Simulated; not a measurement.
# Run report: WS₂, geometry relaxation (part 1 of 2)

- system: WS₂ (P-3m1, 12 atoms in the cell)
- method: DFT, PBEsol, plane waves, PAW, no spin polarisation

The structure derives from a Materials Project entry.

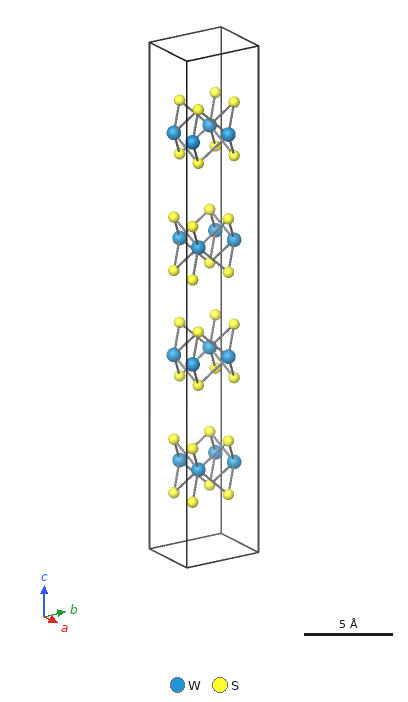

Fig. 1: The input geometry (ball-and-stick view of the 2 × 2 repeat of the cell, with the vacuum cut short, seen slightly off an axis). An atom can appear more than once, as a periodic image. Near neighbours in the periodic cell (some may lie outside the picture): W has 6 S at 2.41 to 2.42 Å; S has 3 W at 2.41 to 2.42 Å.

### The input
```yaml
crystal:
  lattice:
    - [3.1831225544, 0.0, 0.0]
    - [-1.5915612772, 2.7566649955, 0.0]
    - [0.0, 0.0, 35.1805582101]
  atoms:
    - { symbol: W, position: [0.66666667, 0.33333333, 0.40768339] }
    - { symbol: W, position: [0.66666667, 0.33333333, 0.7766] }
    - { symbol: W, position: [0.33333333, 0.66666667, 0.2234] }
    - { symbol: W, position: [0.33333333, 0.66666667, 0.59231661] }
    - { symbol: S, position: [0.66666667, 0.33333333, 0.17885036] }
    - { symbol: S, position: [0.66666667, 0.33333333, 0.54797631] }
    - { symbol: S, position: [0.33333333, 0.66666667, 0.36337893] }
    - { symbol: S, position: [0.33333333, 0.66666667, 0.73225816] }
    - { symbol: S, position: [0.66666667, 0.33333333, 0.26774184] }
    - { symbol: S, position: [0.66666667, 0.33333333, 0.63662107] }
    - { symbol: S, position: [0.33333333, 0.66666667, 0.45202369] }
    - { symbol: S, position: [0.33333333, 0.66666667, 0.82114964] }
kpoints:
  mp_grid: { grid: [9, 9, 1] }
hamiltonian:
  xc: pbesol
scf:
  occupations: { method: fermi_dirac, width: 0.03 }
relax:
  f_tol: 0.01
  cell: {}
  max_steps: 120
```

Launch command:
```bash
dft run input.yaml --threads 4 --pin off --max-ram 4608MiB --backend cpu --events-out ev --progress --plain --runs-dir out
```

### Log
```
Engine: dft, aarch64-unknown-linux-gnu
Pseudopotentials: kind: paw
Pseudopotential: W, paw, valence charge 14, recommended cutoff 420 eV (normal), W.paw
Pseudopotential: S, paw, valence charge 6, recommended cutoff 420 eV (normal), S.paw
Functional definition: PBEsol
  exchange = pbesol_x
  correlation = pbesol_c
Crystal: 12 atoms, lattice volume = 308.702 Å³
Basis set: ecut = 420 eV, 6081 PW (Γ), exchange–correlation on 48×48×480 points (8 copies of the dense FFT grid, shifted against one another)
Bands: 64, of which v1, the nominal top of the filled ones, is band 52 counted from 1 (51 counted from 0)
Symmetry: 12 space group operations
Space group: P-3m1 (ITA 164), of the structure as read, at distance tolerance 6.8e-5 Å
k-points: 12 of 81
Non-local potential: W, projectors of the file, l = 0: 3, l = 1: 2, l = 2: 2, l = 3: 1
Non-local potential: S, projectors of the file, l = 0: 2, l = 1: 2, l = 2: 2
PAW form: soft (Blöchl's): semilocal exchange-correlation on the pseudo side does not see the compensation charge
PAW frozen core: W, regenerated for the run's functional, and the local potential with it (the file was generated under x = pbe(κ = 0.804, μ = 0.2195149727645171), c = pbe(β = 0.06672455060314922))
PAW frozen core: S, regenerated for the run's functional, and the local potential with it (the file was generated under x = pbe(κ = 0.804, μ = 0.2195149727645171), c = pbe(β = 0.06672455060314922))
PAW one-centre angular grid: W, 590 points (default); XC on 64 Gauss nodes
PAW one-centre angular grid: S, 110 points (default); XC on 64 Gauss nodes
Initial density: superposition of atomic densities (neutral atoms: chi_scale 0, normalization atom), corrected by the library's trained network
Initial wavefunctions: pseudopotential atomic-orbital guess
Functional: x = pbesol(κ = 0.804, μ = 0.12345679012345678), c = pbesol(β = 0.046)
SCF iter   1: F=—  HF=-48116.268853 eV  |F-HF|=—  |Δ(HF+E_count)|=         —  Δρ=7.49e-3  dr2=3.76e-1  ethr=1.77e-3  ⟨swp⟩=7.8  Hψ=3538  notcnv=0
preconditioner: auto → Resta (q_TF=auto, 2.276 Å⁻¹)  ε∞=5.7  [insulator: Δε(μ)=1.145 eV  Ē_g=8.274 eV  σ=0.030 eV  W_gap=1.00  n_scr=24 (ndim 8)  ℏωp=17.9 eV  f_vac=0.281  D(μ)=0.00/eV (n_scr^D=0)  ε∞_Penn≈5.7  vacuum switching on, ρ_ref=5.0e-3 e/Å³]
SCF iter   2: F=—  HF=-48116.225852 eV  |F-HF|=—  |Δ(HF+E_count)|=   4.30e-2  Δρ=2.91e-3  dr2=2.36e-2  ethr=3.61e-4  ⟨swp⟩=3.2  Hψ=1391  notcnv=0  defer=51
SCF iter   3: F=—  HF=-48116.226917 eV  |F-HF|=—  |Δ(HF+E_count)|=   1.07e-3  Δρ=1.60e-3  dr2=4.14e-3  ethr=2.27e-5  ⟨swp⟩=2.0  Hψ=1140  notcnv=0  defer=51
SCF iter   4: F=—  HF=-48116.229593 eV  |F-HF|=—  |Δ(HF+E_count)|=   2.68e-3  Δρ=2.12e-4  dr2=1.99e-4  ethr=3.98e-6  ⟨swp⟩=2.8  Hψ=1554  notcnv=0  defer=51
SCF iter   5: F=—  HF=-48116.229661 eV  |F-HF|=—  |Δ(HF+E_count)|=   6.87e-5  Δρ=9.27e-5  dr2=1.20e-4  ethr=1.91e-7  ⟨swp⟩=2.6  Hψ=1374  notcnv=0  defer=51
SCF iter   6: F=—  HF=-48116.229645 eV  |F-HF|=—  |Δ(HF+E_count)|=   1.60e-5  Δρ=4.78e-5  dr2=1.61e-5  ethr=1.15e-7  ⟨swp⟩=2.0  Hψ=984  notcnv=0  defer=51
SCF iter   7: F=—  HF=-48116.229482 eV  |F-HF|=—  |Δ(HF+E_count)|=   1.63e-4  Δρ=1.63e-5  dr2=1.92e-6  ethr=1.55e-8  ⟨swp⟩=2.2  Hψ=1116  notcnv=0  defer=51
SCF iter   8: F=—  HF=-48116.229483 eV  |F-HF|=—  |Δ(HF+E_count)|=   9.96e-7  Δρ=4.53e-6  dr2=2.00e-7  ethr=1.84e-9  ⟨swp⟩=2.1  Hψ=1156  notcnv=0  defer=51
SCF iter   9: F=—  HF=-48116.229483 eV  |F-HF|=—  |Δ(HF+E_count)|=   3.18e-8  Δρ=3.74e-6  dr2=1.17e-7  ethr=9.62e-11  ⟨swp⟩=5.4  Hψ=2939  notcnv=0
SCF iter  10: F=-48116.229483 eV  HF=-48116.229483 eV  |F-HF|=1.15e-9  |Δ(HF+E_count)|=   1.29e-8  Δρ=6.15e-7  dr2=2.13e-9  ethr=9.62e-11  ⟨swp⟩=4.5  Hψ=2496  notcnv=0
SCF 1 converged in 10 iterations: F = -48116.229483 eV  dr2 = 2.13e-9
  greatest PAW one-centre occupation: 1.000 electrons in one spin orbital (limit 2), on the W atom at site 2 (counted from 0), in its partial waves of l = 0
relax step   1: F+E_penalty+E_count = -48116.22948346 eV  Δ(F+E_penalty+E_count) = +0.000e0 eV  max|allowed force component| = 2.632e-1 eV/Å  Δτ_max = 0.0000 Å  P = -2.193 GPa  Ω = 308.702 Å³  (10 SCF iters, dr2 threshold 1.00e-7 eV, accepted)
Crystal: 12 atoms, lattice volume = 288.142 Å³
Basis set: ecut = 420 eV, 5601 PW (Γ), exchange–correlation on 48×48×480 points (8 copies of the dense FFT grid, shifted against one another)
Initial density: handed on by an earlier stage of this run
Initial wavefunctions: those handed on with the density
iter 1 solved again at ethr=1.94e-4 eV; its pass at ethr=3.10e-3 eV (dr2=2.01e-1 eV) is discarded
SCF iter   1: F=—  HF=-48116.171382 eV  |F-HF|=—  |Δ(HF+E_count)|=         —  Δρ=5.82e-3  dr2=2.11e-1  ethr=1.94e-4  ⟨swp⟩=3.2  Hψ=4340  notcnv=0
preconditioner: auto → Resta (q_TF=auto, 2.302 Å⁻¹)  ε∞=5.7  [insulator: Δε(μ)=1.443 eV  Ē_g=8.559 eV  σ=0.030 eV  W_gap=1.00  n_scr=24 (ndim 8)  ℏωp=18.6 eV  f_vac=0.273  D(μ)=0.00/eV (n_scr^D=0)  ε∞_Penn≈5.7  vacuum switching on, ρ_ref=5.3e-3 e/Å³]
SCF iter   2: F=—  HF=-48116.136997 eV  |F-HF|=—  |Δ(HF+E_count)|=   3.44e-2  Δρ=3.20e-3  dr2=2.94e-2  ethr=1.94e-4  ⟨swp⟩=3.8  Hψ=1246  notcnv=0  defer=4
SCF iter   3: F=—  HF=-48116.131490 eV  |F-HF|=—  |Δ(HF+E_count)|=   5.51e-3  Δρ=1.24e-3  dr2=7.37e-3  ethr=2.82e-5  ⟨swp⟩=2.5  Hψ=1320  notcnv=0  defer=10
SCF iter   4: F=—  HF=-48116.130476 eV  |F-HF|=—  |Δ(HF+E_count)|=   1.01e-3  Δρ=3.24e-4  dr2=5.24e-4  ethr=7.09e-6  ⟨swp⟩=2.2  Hψ=1047  notcnv=0  defer=4
SCF iter   5: F=—  HF=-48116.130542 eV  |F-HF|=—  |Δ(HF+E_count)|=   6.60e-5  Δρ=1.58e-4  dr2=4.21e-4  ethr=5.04e-7  ⟨swp⟩=2.2  Hψ=1250  notcnv=0
SCF iter   6: F=—  HF=-48116.130519 eV  |F-HF|=—  |Δ(HF+E_count)|=   2.32e-5  Δρ=6.42e-5  dr2=2.55e-5  ethr=4.05e-7  ⟨swp⟩=2.0  Hψ=928  notcnv=0
SCF iter   7: F=—  HF=-48116.130530 eV  |F-HF|=—  |Δ(HF+E_count)|=   1.15e-5  Δρ=1.55e-5  dr2=2.19e-6  ethr=2.45e-8  ⟨swp⟩=2.0  Hψ=1199  notcnv=0
SCF iter   8: F=-48116.130530 eV  HF=-48116.130531 eV  |F-HF|=6.16e-7  |Δ(HF+E_count)|=   2.08e-7  Δρ=8.23e-6  dr2=8.01e-7  ethr=1.15e-9  ⟨swp⟩=5.2  Hψ=2891  notcnv=0
SCF 2 converged in 8 iterations: F = -48116.130530 eV  dr2 = 8.01e-7
  greatest PAW one-centre occupation: 1.000 electrons in one spin orbital (limit 2), on the W atom at site 3 (counted from 0), in its partial waves of l = 0
relax step   2: F+E_penalty+E_count = -48116.13052992 eV  Δ(F+E_penalty+E_count) = +9.895e-2 eV  max|allowed force component| = 2.634e-1 eV/Å  Δτ_max = 0.1079 Å  P = +2.040 GPa  Ω = 288.142 Å³  energy of the carried Pulay correction = +2.295e-3 eV  (8 SCF iters, dr2 threshold 1.20e-6 eV, rejected (line search))
Crystal: 12 atoms, lattice volume = 299.915 Å³
Basis set: ecut = 420 eV, 5769 PW (Γ), exchange–correlation on 48×48×480 points (8 copies of the dense FFT grid, shifted against one another)
iter 1 solved again at ethr=5.92e-5 eV; its pass at ethr=3.10e-3 eV (dr2=6.15e-2 eV) is discarded
SCF iter   1: F=—  HF=-48116.306296 eV  |F-HF|=—  |Δ(HF+E_count)|=         —  Δρ=2.97e-3  dr2=6.81e-2  ethr=5.92e-5  ⟨swp⟩=2.7  Hψ=4300  notcnv=0
preconditioner: auto → Resta (q_TF=auto, 2.287 Å⁻¹)  ε∞=5.6  [insulator: Δε(μ)=1.407 eV  Ē_g=8.458 eV  σ=0.030 eV  W_gap=1.00  n_scr=24 (ndim 8)  ℏωp=18.2 eV  f_vac=0.278  D(μ)=0.00/eV (n_scr^D=0)  ε∞_Penn≈5.6  vacuum switching on, ρ_ref=5.2e-3 e/Å³]
SCF iter   2: F=—  HF=-48116.294934 eV  |F-HF|=—  |Δ(HF+E_count)|=   1.14e-2  Δρ=1.69e-3  dr2=1.00e-2  ethr=5.92e-5  ⟨swp⟩=3.0  Hψ=1176  notcnv=0  defer=4
SCF iter   3: F=—  HF=-48116.293110 eV  |F-HF|=—  |Δ(HF+E_count)|=   1.82e-3  Δρ=6.06e-4  dr2=2.62e-3  ethr=9.62e-6  ⟨swp⟩=2.0  Hψ=1118  notcnv=0
SCF iter   4: F=—  HF=-48116.292751 eV  |F-HF|=—  |Δ(HF+E_count)|=   3.59e-4  Δρ=2.00e-4  dr2=1.89e-4  ethr=2.52e-6  ⟨swp⟩=2.0  Hψ=983  notcnv=0
SCF iter   5: F=—  HF=-48116.292778 eV  |F-HF|=—  |Δ(HF+E_count)|=   2.76e-5  Δρ=6.12e-5  dr2=6.47e-5  ethr=1.82e-7  ⟨swp⟩=2.1  Hψ=1172  notcnv=0
SCF iter   6: F=—  HF=-48116.292778 eV  |F-HF|=—  |Δ(HF+E_count)|=   1.84e-7  Δρ=3.59e-5  dr2=1.24e-5  ethr=6.22e-8  ⟨swp⟩=2.0  Hψ=957  notcnv=0
SCF iter   7: F=—  HF=-48116.292780 eV  |F-HF|=—  |Δ(HF+E_count)|=   1.63e-6  Δρ=9.48e-6  dr2=4.82e-7  ethr=1.19e-8  ⟨swp⟩=2.0  Hψ=1102  notcnv=0
SCF iter   8: F=—  HF=-48116.292644 eV  |F-HF|=—  |Δ(HF+E_count)|=   1.37e-4  Δρ=2.09e-6  dr2=5.13e-8  ethr=4.63e-10  ⟨swp⟩=2.0  Hψ=1200  notcnv=0
SCF iter   9: F=—  HF=-48116.292644 eV  |F-HF|=—  |Δ(HF+E_count)|=   2.12e-8  Δρ=1.82e-6  dr2=6.81e-8  ethr=4.93e-11  ⟨swp⟩=2.2  Hψ=1172  notcnv=0
SCF iter  10: F=—  HF=-48116.292644 eV  |F-HF|=—  |Δ(HF+E_count)|=   5.61e-9  Δρ=4.54e-7  dr2=1.65e-9  ethr=4.93e-11  ⟨swp⟩=2.0  Hψ=976  notcnv=0
SCF iter  11: F=—  HF=-48116.292644 eV  |F-HF|=—  |Δ(HF+E_count)|=  6.55e-10  Δρ=1.50e-7  dr2=1.57e-10  ethr=1.59e-12  ⟨swp⟩=2.0  Hψ=1181  notcnv=0
SCF iter  12: F=-48116.292644 eV  HF=-48116.292644 eV  |F-HF|=9.46e-11  |Δ(HF+E_count)|=  4.37e-11  Δρ=1.16e-7  dr2=1.09e-10  ethr=1.00e-12  ⟨swp⟩=5.4  Hψ=2923  notcnv=0
SCF 3 converged in 12 iterations: F = -48116.292644 eV  dr2 = 1.09e-10
relax step   3: F+E_penalty+E_count = -48116.29264356 eV  Δ(F+E_penalty+E_count) = -6.316e-2 eV  max|allowed force component| = 9.761e-2 eV/Å  Δτ_max = 0.0587 Å  P = -0.412 GPa  Ω = 299.915 Å³  energy of the carried Pulay correction = +9.619e-4 eV  (12 SCF iters, accepted)
Crystal: 12 atoms, lattice volume = 297.353 Å³
Basis set: ecut = 420 eV, 5755 PW (Γ), exchange–correlation on 48×48×480 points (8 copies of the dense FFT grid, shifted against one another)
iter 1 solved again at ethr=1.70e-6 eV; its pass at ethr=3.10e-3 eV (dr2=1.76e-3 eV) is discarded
SCF iter   1: F=—  HF=-48116.295705 eV  |F-HF|=—  |Δ(HF+E_count)|=         —  Δρ=9.24e-4  dr2=2.05e-3  ethr=1.70e-6  ⟨swp⟩=4.1  Hψ=4469  notcnv=0
preconditioner: auto → Resta (q_TF=auto, 2.290 Å⁻¹)  ε∞=5.7  [insulator: Δε(μ)=1.358 eV  Ē_g=8.472 eV  σ=0.030 eV  W_gap=1.00  n_scr=24 (ndim 8)  ℏωp=18.3 eV  f_vac=0.275  D(μ)=0.00/eV (n_scr^D=0)  ε∞_Penn≈5.7  vacuum switching on, ρ_ref=5.2e-3 e/Å³]
SCF iter   2: F=—  HF=-48116.295347 eV  |F-HF|=—  |Δ(HF+E_count)|=   3.58e-4  Δρ=4.74e-4  dr2=4.75e-4  ethr=1.70e-6  ⟨swp⟩=2.2  Hψ=952  notcnv=0
SCF iter   3: F=—  HF=-48116.295189 eV  |F-HF|=—  |Δ(HF+E_count)|=   1.58e-4  Δρ=1.61e-4  dr2=1.78e-4  ethr=4.57e-7  ⟨swp⟩=2.1  Hψ=1108  notcnv=0
SCF iter   4: F=—  HF=-48116.295178 eV  |F-HF|=—  |Δ(HF+E_count)|=   1.08e-5  Δρ=3.77e-5  dr2=7.08e-6  ethr=1.72e-7  ⟨swp⟩=2.1  Hψ=945  notcnv=0
SCF iter   5: F=—  HF=-48116.295181 eV  |F-HF|=—  |Δ(HF+E_count)|=   2.55e-6  Δρ=1.10e-5  dr2=8.56e-7  ethr=6.81e-9  ⟨swp⟩=2.0  Hψ=1186  notcnv=0
SCF iter   6: F=—  HF=-48116.295181 eV  |F-HF|=—  |Δ(HF+E_count)|=   4.42e-7  Δρ=9.68e-6  dr2=8.19e-7  ethr=7.76e-10  ⟨swp⟩=5.1  Hψ=2906  notcnv=0
SCF iter   7: F=-48116.295181 eV  HF=-48116.295181 eV  |F-HF|=9.98e-9  |Δ(HF+E_count)|=   7.28e-8  Δρ=1.93e-6  dr2=2.71e-8  ethr=7.76e-10  ⟨swp⟩=5.0  Hψ=2622  notcnv=0
SCF 4 converged in 7 iterations: F = -48116.295181 eV  dr2 = 2.71e-8
relax step   4: F+E_penalty+E_count = -48116.29518109 eV  Δ(F+E_penalty+E_count) = -2.538e-3 eV  max|allowed force component| = 7.674e-3 eV/Å  Δτ_max = 0.0170 Å  P = +0.016 GPa  Ω = 297.353 Å³  energy of the carried Pulay correction = +1.248e-3 eV  (7 SCF iters, dr2 threshold 8.07e-7 eV, accepted)
Crystal: 12 atoms, lattice volume = 296.811 Å³
Basis set: ecut = 420 eV, 5743 PW (Γ), exchange–correlation on 48×48×480 points (8 copies of the dense FFT grid, shifted against one another)
iter 1 solved again at ethr=1.21e-6 eV; its pass at ethr=3.10e-3 eV (dr2=1.25e-3 eV) is discarded
SCF iter   1: F=—  HF=-48116.295640 eV  |F-HF|=—  |Δ(HF+E_count)|=         —  Δρ=7.23e-4  dr2=1.24e-3  ethr=1.21e-6  ⟨swp⟩=3.2  Hψ=3737  notcnv=0
preconditioner: auto → Resta (q_TF=auto, 2.291 Å⁻¹)  ε∞=5.7  [insulator: Δε(μ)=1.345 eV  Ē_g=8.473 eV  σ=0.030 eV  W_gap=1.00  n_scr=24 (ndim 8)  ℏωp=18.3 eV  f_vac=0.275  D(μ)=0.00/eV (n_scr^D=0)  ε∞_Penn≈5.7  vacuum switching on, ρ_ref=5.2e-3 e/Å³]
SCF iter   2: F=—  HF=-48116.295461 eV  |F-HF|=—  |Δ(HF+E_count)|=   1.79e-4  Δρ=3.52e-4  dr2=2.35e-4  ethr=1.19e-6  ⟨swp⟩=2.0  Hψ=891  notcnv=0
SCF iter   3: F=—  HF=-48116.295429 eV  |F-HF|=—  |Δ(HF+E_count)|=   3.14e-5  Δρ=1.70e-4  dr2=4.83e-5  ethr=2.26e-7  ⟨swp⟩=2.2  Hψ=1161  notcnv=0
SCF iter   4: F=—  HF=-48116.295481 eV  |F-HF|=—  |Δ(HF+E_count)|=   5.18e-5  Δρ=1.46e-5  dr2=1.52e-6  ethr=4.65e-8  ⟨swp⟩=2.6  Hψ=1325  notcnv=0
SCF iter   5: F=—  HF=-48116.295345 eV  |F-HF|=—  |Δ(HF+E_count)|=   1.36e-4  Δρ=1.09e-5  dr2=1.11e-6  ethr=1.46e-9  ⟨swp⟩=2.4  Hψ=1286  notcnv=0
SCF iter   6: F=—  HF=-48116.295344 eV  |F-HF|=—  |Δ(HF+E_count)|=   1.39e-7  Δρ=3.02e-6  dr2=7.87e-8  ethr=1.07e-9  ⟨swp⟩=2.0  Hψ=1020  notcnv=0
SCF iter   7: F=—  HF=-48116.295345 eV  |F-HF|=—  |Δ(HF+E_count)|=   1.10e-8  Δρ=7.96e-7  dr2=4.80e-9  ethr=7.57e-11  ⟨swp⟩=2.0  Hψ=1152  notcnv=0
SCF iter   8: F=—  HF=-48116.295345 eV  |F-HF|=—  |Δ(HF+E_count)|=  7.42e-10  Δρ=2.47e-7  dr2=9.35e-10  ethr=4.61e-12  ⟨swp⟩=2.1  Hψ=1161  notcnv=0
SCF iter   9: F=—  HF=-48116.295345 eV  |F-HF|=—  |Δ(HF+E_count)|=  4.37e-11  Δρ=1.29e-7  dr2=3.09e-10  ethr=1.00e-12  ⟨swp⟩=2.0  Hψ=1019  notcnv=0
SCF iter  10: F=-48116.295345 eV  HF=-48116.295345 eV  |F-HF|=7.28e-12  |Δ(HF+E_count)|=  2.91e-11  Δρ=4.07e-8  dr2=2.27e-11  ethr=1.00e-12  ⟨swp⟩=5.0  Hψ=2772  notcnv=0
SCF 5 converged in 10 iterations: F = -48116.295345 eV  dr2 = 2.27e-11
relax step   5: F+E_penalty+E_count = -48116.29534451 eV  Δ(F+E_penalty+E_count) = -1.634e-4 eV  max|allowed force component| = 5.341e-3 eV/Å  Δτ_max = 0.0104 Å  P = +0.022 GPa  Ω = 296.811 Å³  energy of the carried Pulay correction = +1.308e-3 eV  (10 SCF iters, accepted)
Initial wavefunctions: pseudopotential atomic-orbital guess (no wavefunctions were taken with the density)
iter 1 solved again at ethr=1.18e-6 eV; its pass at ethr=3.10e-3 eV (dr2=1.23e-3 eV) is discarded
```

Timing: the PBEsol relaxation behind this (12 atoms in its input) took 26 s (wall time) on 4 threads of Arm Neoverse V1, with a peak memory of 0.87 GiB. The host was shared, so the time is rough. The program was a development build.
